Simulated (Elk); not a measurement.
# How NiS absorbs and reflects light

Aim: the dielectric function of NiS, and the optical constants that follow from it.

Method: DFT, LDA, all-electron APW+lo, Dirac cores, scalar-relativistic bands, independent-particle optical response without local fields, in Elk 11.2.3 (patched build).

## 1. The structure

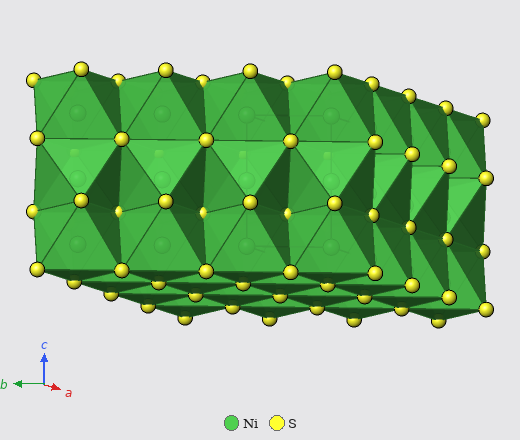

Start, viewed from a free direction; nickel green, sulfur yellow. 3×3×1 cells are drawn. Some periodic images of atoms are drawn too.

## 2. Ground state

The self-consistent density comes first; it also tells whether there is a gap, which decides the occupations and the need for a Drude term.

This step: DFT, LDA, all-electron APW+lo, Dirac cores, scalar-relativistic bands, ground state (Elk 11.2.3 (patched build)).

elk.in reads:

```
tasks
  0
  120

xctype
  3

nempty
  8

lorbcnd
  .true.

rgkmax
  7.0

spinpol
  .true.

reducebf
  0.5

swidth
  0.0018375

maxscl
  100

epsengy
  1e-05

sppath
  './'

avec
  6.511240335033 0.000000000000 0.000000000000
  -3.255620167516 5.638899540284 0.000000000000
  0.000000000000 0.000000000000 10.213969703602

atoms
  2
  'Ni.in'
  2
  0.000000000000 0.000000000000 0.500000000000   0.000 0.000 1.000
  0.000000000000 0.000000000000 0.000000000000   0.000 0.000 1.000
  'S.in'
  2
  0.666666666667 0.333333333333 0.775000000000   0.000 0.000 0.000
  0.333333333333 0.666666666667 0.275000000000   0.000 0.000 0.000

ngridk
  7 7 4
```

Run with:

```console
OMP_NUM_THREADS=2 elk
```

Numbers of over 12 decimals in the logs are rounded to 6 here.

Log:

```text
┌─────────────────────────┐
│ Elk code version 11.2.3 │
└─────────────────────────┘

All units are atomic (Hartree, Bohr, etc.)

┌─────────────────────────────────────────────────┐
│ Ground-state run starting from atomic densities │
└─────────────────────────────────────────────────┘

Lattice vectors :
   6.511240335       0.000000000       0.000000000
  -3.255620168       5.638899540       0.000000000
   0.000000000       0.000000000       10.21396970

Reciprocal lattice vectors :
  0.9649751789      0.5571286793      -0.000000000
   0.000000000       1.114257359       0.000000000
   0.000000000      -0.000000000      0.6151560548

Unit cell volume      :    375.0184622
Brillouin zone volume :   0.6614346717

Muffin-tin inner radius fraction :   0.1000000000E-01

Nuclei treated as point charges

Species : 1 (Ni)
 parameters loaded from : Ni.in
 name : nickel
 nuclear charge    :   -28.00000000
 electronic charge :    28.00000000
 atomic mass :    106991.5231
 muffin-tin radius :    2.272737669
 number of radial points in muffin-tin :    497
 inner part over the whole radius :   0.9792011309E-02
 number on inner part of muffin-tin    :    350
 approximate nuclear radius :   0.7325707712E-04
 number of mesh points to nuclear radius :    168
 atomic positions (lattice), magnetic fields (Cartesian) :
  1 :   0.00000000  0.00000000  0.00000000    0.00000000  0.00000000  1.00000000
  2 :   0.00000000  0.00000000  0.50000000    0.00000000  0.00000000  1.00000000

Species : 2 (S)
 parameters loaded from : S.in
 name : sulphur
 nuclear charge    :   -16.00000000
 electronic charge :    16.00000000
 atomic mass :    58450.91931
 muffin-tin radius :    2.083342863
 number of radial points in muffin-tin :    397
 inner part over the whole radius :   0.9862858548E-02
 number on inner part of muffin-tin    :    277
 approximate nuclear radius :   0.6195814986E-04
 number of mesh points to nuclear radius :    126
 atomic positions (lattice), magnetic fields (Cartesian) :
  1 :   0.66666667  0.33333333  0.27500000    0.00000000  0.00000000  0.00000000
  2 :   0.33333333  0.66666667  0.77500000    0.00000000  0.00000000  0.00000000

Total number of atoms per unit cell :    4
Total muffin-tin volume :    174.1014043
 ratio of muffin-tin to unit cell volume :   0.4642475555

Spin treatment :
 spin-polarised
 global magnetic field (Cartesian) :    0.000000000       0.000000000       0.000000000
 collinear magnetisation in z-direction

Number of Bravais lattice symmetries :   24
Number of crystal symmetries         :   12
Crystal has no inversion symmetry
Complex Hermitian eigensolver will be used

k-point grid :      7     7     4
k-point offset :    0.000000000       0.000000000       0.000000000
k-point set is reduced with full crystal symmetry group
Total number of k-points :       32

Muffin-tin radius times maximum |G+k| :    7.000000000
 using average radius
Maximum |G+k| for APW functions       :    3.213898342
Maximum (1/2)|G+k|²                   :    5.164571276
Maximum |G| for potential and density :    12.00000000
Constant for pseudocharge density :    7
 order of it for each species :   14  14
 order of it for pair densities of each species (exact exchange by exxq0 0: 14) :   11   8
Radial integration step length :    1

G-vector grid sizes :     25    25    40
Number of G-vectors :    10959

Maximum angular momentum used for
 APW functions            :    8
 outer part of muffin-tin :    6
 inner part of muffin-tin :    2

Total nuclear charge    :   -88.00000000
Total core charge       :    44.00000000
Total valence charge    :    44.00000000
Total excess charge     :    0.000000000
Total electronic charge :    88.00000000

Effective Wigner radius, rₛ :    1.005758679

Number of empty states         :     32
Total number of valence states :    110
Total number of core states    :     44

Conduction state local-orbitals added automatically
Third-order local-orbitals added for an l without core states : F
Total number of local-orbitals :    240

Exchange-correlation functional :      3     0     0
 Perdew-Wang/Ceperley-Alder, Phys. Rev. B 45, 13244 (1992)
 gradient requirement :    0
 local density approximation (LDA)

Smearing type :    3
 Fermi-Dirac
Smearing width :   0.1837500000E-02
Effective electronic temperature (K) :    580.2366081

Mixing type :    3
 Broyden mixing, J. Phys. A: Math. Gen. 17, L317 (1984)

Kohn-Sham potential initialised from atomic data

┌──────────────────────────────┐
│ Self-consistent loop started │
└──────────────────────────────┘

┌─────────────────┐
│ Loop number : 1 │
└─────────────────┘

Energies :
 Fermi                       :     0.134216
 sum of occupied eigenvalues :     -2199.9068498635
 electron kinetic            :      3887.0707083376
 core electron kinetic       :      3536.6779951779
 Coulomb                     :     -7548.8531623159
 Coulomb potential           :     -5837.2712213632
 nuclear-nuclear             :     -624.88186899041
 electron-nuclear            :     -8028.6618265630
 Hartree                     :      1104.6905332375
 Madelung                    :     -4630.2175516343
 xc potential                :     -249.57644568287
 xc effective B-field        :    -0.46648911502409E-01
 external B-field            :      0.000000
 exchange                    :     -164.24444334541
 correlation                 :     -7.420546
 electron entropic           :    -0.10440916919262E-02
 total energy                :     -3833.4484878749
 (external B-field energy excluded from total)

Density of states at Fermi energy :    91.70502431
 (states/Hartree/unit cell)

Estimated indirect band gap :   0.8059698670E-03
 from k-point 1 to k-point 5
Estimated direct band gap   :   0.1958696581E-02
 at k-point 5

Charges :
 core                        :    44.00000000
 valence                     :    44.00000000
 interstitial                :    5.540981241
 muffin-tins (core leakage)
  species : 1 (Ni)
   atom 1                    :    27.23010897     (  0.5579744394E-03)
   atom 2                    :    27.23010897     (  0.5579744394E-03)
  species : 2 (S)
   atom 1                    :    13.99940040     (  0.1511449190E-03)
   atom 2                    :    13.99940040     (  0.1511449190E-03)
 total in muffin-tins        :    82.45901876
 total calculated charge     :    87.99706570
 total charge                :    88.00000000
 error                       :   0.2934300617E-02

Moments :
 interstitial                :  -0.2384696832E-01
 muffin-tins
  species : 1 (Ni)
   atom 1                    :   -1.004420529
   atom 2                    :   -1.004420529
  species : 2 (S)
   atom 1                    :  -0.1305160043
   atom 2                    :  -0.1305160043
 total in muffin-tins        :   -2.269873067
 total moment                :   -2.293720035

┌─────────────────┐
│ Loop number : 2 │
└─────────────────┘

Energies :
 Fermi                       :     0.136188
 sum of occupied eigenvalues :     -2199.7022423361
 electron kinetic            :      3886.8576559360
 core electron kinetic       :      3536.8008612073
 Coulomb                     :     -7548.4491105051
 Coulomb potential           :     -5837.7315079646
 nuclear-nuclear             :     -624.88186899041
 electron-nuclear            :     -8027.3933173384
 Hartree                     :      1103.8260758237
 Madelung                    :     -4629.5833565229
 xc potential                :     -248.69812737263
 xc effective B-field        :    -0.47987928900067E-01
 external B-field            :      0.000000
 exchange                    :     -164.20292409390
 correlation                 :     -7.419257
 electron entropic           :    -0.10524187893098E-02
 total energy                :     -3833.2146879614
 (external B-field energy excluded from total)

Density of states at Fermi energy :    93.18231465
 (states/Hartree/unit cell)

Estimated indirect band gap :   0.1228196069E-02
 from k-point 32 to k-point 5
Estimated direct band gap   :   0.2861948947E-02
 at k-point 32

Charges :
 core                        :    44.00000000
 valence                     :    44.00000000
 interstitial                :    5.554018722
 muffin-tins (core leakage)
  species : 1 (Ni)
   atom 1                    :    27.21014515     (  0.5591638668E-03)
   atom 2                    :    27.21014515     (  0.5591638668E-03)
  species : 2 (S)
   atom 1                    :    14.01284549     (  0.1510462334E-03)
   atom 2                    :    14.01284549     (  0.1510462334E-03)
 total in muffin-tins        :    82.44598128
 total calculated charge     :    87.99706325
 total charge                :    88.00000000
 error                       :   0.2936746299E-02

Moments :
 interstitial                :  -0.2517457665E-01
 muffin-tins
  species : 1 (Ni)
   atom 1                    :   -1.019910862
   atom 2                    :   -1.019910862
  species : 2 (S)
   atom 1                    :  -0.1330266947
   atom 2                    :  -0.1330266947
 total in muffin-tins        :   -2.305875114
 total moment                :   -2.331049691

RMS change in Kohn-Sham potential (target) :   0.3871663391     (  0.1000000000E-05)
Absolute change in total energy (target)   :   0.2337999134     (  0.1000000000E-04)

[... 38 loops left out ...]

┌──────────────────┐
│ Loop number : 41 │
└──────────────────┘

Energies :
 Fermi                       :     0.267170
 sum of occupied eigenvalues :     -2187.5312123047
 electron kinetic            :      3882.2379276747
 core electron kinetic       :      3537.3483641266
 Coulomb                     :     -7543.9934318816
 Coulomb potential           :     -5843.3700157383
 nuclear-nuclear             :     -624.88186899041
 electron-nuclear            :     -8012.8942159230
 Hartree                     :      1093.7826530318
 Madelung                    :     -4622.3084240124
 xc potential                :     -226.39912424093
 xc effective B-field        :    -0.55957777919946E-10
 external B-field            :      0.000000
 exchange                    :     -163.67783692957
 correlation                 :     -7.408088
 electron entropic           :    -0.89889033856502E-03
 total energy                :     -3832.8423275711
 (external B-field energy excluded from total)

Density of states at Fermi energy :    80.37943561
 (states/Hartree/unit cell)

Estimated indirect band gap :   0.1591209088E-02
 from k-point 2 to k-point 18
Estimated direct band gap   :   0.1390629604E-01
 at k-point 30

Charges :
 core                        :    44.00000000
 valence                     :    44.00000000
 interstitial                :    5.730115080
 muffin-tins (core leakage)
  species : 1 (Ni)
   atom 1                    :    27.00575873     (  0.5765054063E-03)
   atom 2                    :    27.00575873     (  0.5765054063E-03)
  species : 2 (S)
   atom 1                    :    14.12918373     (  0.1460160369E-03)
   atom 2                    :    14.12918373     (  0.1460160369E-03)
 total in muffin-tins        :    82.26988492
 total calculated charge     :    87.99708946
 total charge                :    88.00000000
 error                       :   0.2910538109E-02

Moments :
 interstitial                :  -0.4343991357E-07
 muffin-tins
  species : 1 (Ni)
   atom 1                    :  -0.3460736881E-04
   atom 2                    :  -0.3460736881E-04
  species : 2 (S)
   atom 1                    :  -0.5258691787E-06
   atom 2                    :  -0.5258691787E-06
 total in muffin-tins        :  -0.7026647597E-04
 total moment                :  -0.7030991588E-04

RMS change in Kohn-Sham potential (target) :   0.2556049108E-06 (  0.1000000000E-05)
Absolute change in total energy (target)   :   0.5589390639E-07 (  0.1000000000E-04)

Convergence targets achieved

┌──────────────────┐
│ Loop number : 42 │
└──────────────────┘

Energies :
 Fermi                       :     0.267170
 sum of occupied eigenvalues :     -2187.5312122039
 electron kinetic            :      3882.2379274718
 core electron kinetic       :      3537.3483641978
 Coulomb                     :     -7543.9934315445
 Coulomb potential           :     -5843.3700160437
 nuclear-nuclear             :     -624.88186899041
 electron-nuclear            :     -8012.8942149433
 Hartree                     :      1093.7826523892
 Madelung                    :     -4622.3084235226
 xc potential                :     -226.39912363187
 xc effective B-field        :    -0.55491800157768E-10
 external B-field            :      0.000000
 exchange                    :     -163.67783689730
 correlation                 :     -7.408088
 electron entropic           :    -0.89889034908712E-03
 total energy                :     -3832.8423274037
 (external B-field energy excluded from total)

Density of states at Fermi energy :    80.37943671
 (states/Hartree/unit cell)

Estimated indirect band gap :   0.1591213557E-02
 from k-point 2 to k-point 18
Estimated direct band gap   :   0.1390630353E-01
 at k-point 30

Charges :
 core                        :    44.00000000
 valence                     :    44.00000000
 interstitial                :    5.730115090
 muffin-tins (core leakage)
  species : 1 (Ni)
   atom 1                    :    27.00575871     (  0.5765054084E-03)
   atom 2                    :    27.00575871     (  0.5765054084E-03)
  species : 2 (S)
   atom 1                    :    14.12918374     (  0.1460160385E-03)
   atom 2                    :    14.12918374     (  0.1460160385E-03)
 total in muffin-tins        :    82.26988491
 total calculated charge     :    87.99708946
 total charge                :    88.00000000
 error                       :   0.2910538116E-02

Moments :
 interstitial                :  -0.4487891417E-07
 muffin-tins
  species : 1 (Ni)
   atom 1                    :  -0.3446205791E-04
   atom 2                    :  -0.3446205791E-04
  species : 2 (S)
   atom 1                    :  -0.5347516893E-06
   atom 2                    :  -0.5347516893E-06
 total in muffin-tins        :  -0.6999361921E-04
 total moment                :  -0.7003849812E-04

┌──────────────────────────────┐
│ Self-consistent loop stopped │
└──────────────────────────────┘

Warning : core states of species 1 leak from the muffin-tin :   0.5765054084E-03

Warning : core states of species 2 leak from the muffin-tin :   0.1460160385E-03

Wrote STATE.OUT
```

The job ended after 3.1 min (2 threads of Intel Xeon Platinum 8488C (Sapphire Rapids), shared host; peak memory 0.16 GiB).

Read-outs, printed or worked out from the files:

| Item | Value |
| --- | --- |
| total energy | -3833 Ha |
| Fermi energy | 7.270 eV |
| DOS at the Fermi level | 2.954 states/eV/cell |
| total moment | -7.00e-5 μB |

There are states at the Fermi level within the smearing, so the occupations stay smeared and the carriers get a Drude term.

## 3. Independent particles

The spectrum is a sum over vertical transitions between filled and empty bands at the fixed density, so many empty bands are needed.

This step: DFT, LDA, all-electron APW+lo, Dirac cores, scalar-relativistic bands, independent-particle optical response without local fields (Elk 11.2.3 (patched build)).

Edit elk.in of step 2 so:

```diff
@@ -1,4 +1,10 @@
 tasks
-  0
-  120
+  121
+
+optcomp
+  1 1
+  3 3
+
+intraband
+  .true.
 
@@ -23,9 +29,7 @@
 swidth
-  0.0018375
+  0.0110248
 
-maxscl
-  100
-
-epsengy
-  1e-05
+wplot
+  400 100 0
+  0.0 0.55124
 
@@ -43,4 +47,4 @@
   2
-  0.000000000000 0.000000000000 0.500000000000   0.000 0.000 1.000
-  0.000000000000 0.000000000000 0.000000000000   0.000 0.000 1.000
+  0.000000000000 0.000000000000 0.500000000000   0.000 0.000 0.001
+  0.000000000000 0.000000000000 0.000000000000   0.000 0.000 0.001
   'S.in'
```

Run with:

```console
OMP_NUM_THREADS=2 elk
```

Log:

```text
┌─────────────────────────────────┐
│ Elk code version 11.2.3 started │
└─────────────────────────────────┘

┌────────────────────┐
│ Current task : 121 │
└────────────────────┘
Info(checkmt): changed muffin-tin radius of species 1 (Ni) from   2.4000 to   2.2727
Info(checkmt): changed muffin-tin radius of species 2 (S) from   2.2000 to   2.0833

Info(findsymcrys): atomic basis shift (lattice) :
   0.000000000       0.000000000      0.5000000000
See GEOMETRY.OUT for new atomic positions

Warning(init1): few empty states an atom for a second variation :    8.000000000
 they are its basis, with spin, DFT+U, afieldc (12 by default), in Hartree-Fock and RDMFT; 30 and more for pressures

Info(dielectric):
 dielectric tensor written to EPSILON_ij.OUT
 optical conductivity written to SIGMA_ij.OUT
 plasma frequency written to PLASMA_ij.OUT
 for components
  i = 1, j = 1
  i = 3, j = 3

┌──────────────────┐
│ Elk code stopped │
└──────────────────┘
```

Wall time 7.5 s (2 threads); peak memory 0.04 GiB; 15 s of CPU time.

This step gave:

| Quantity | Value |
| --- | --- |
| Drude plasma energy, first axis | 3.835 eV |

(Part 1 of 2 ends here.)

[Machine, clock and banner lines and Python warnings are left out of the logs.]

[Logs are printed without paths, hosts, clocks, repeated set-up lines and the standing remarks that a program may print on its own settings, such as how far it seeks lower states.]

[Hosts, paths, dates, database ids (printed as entryN), source tags and the programs' standing remarks are cut or masked in the printed files.]
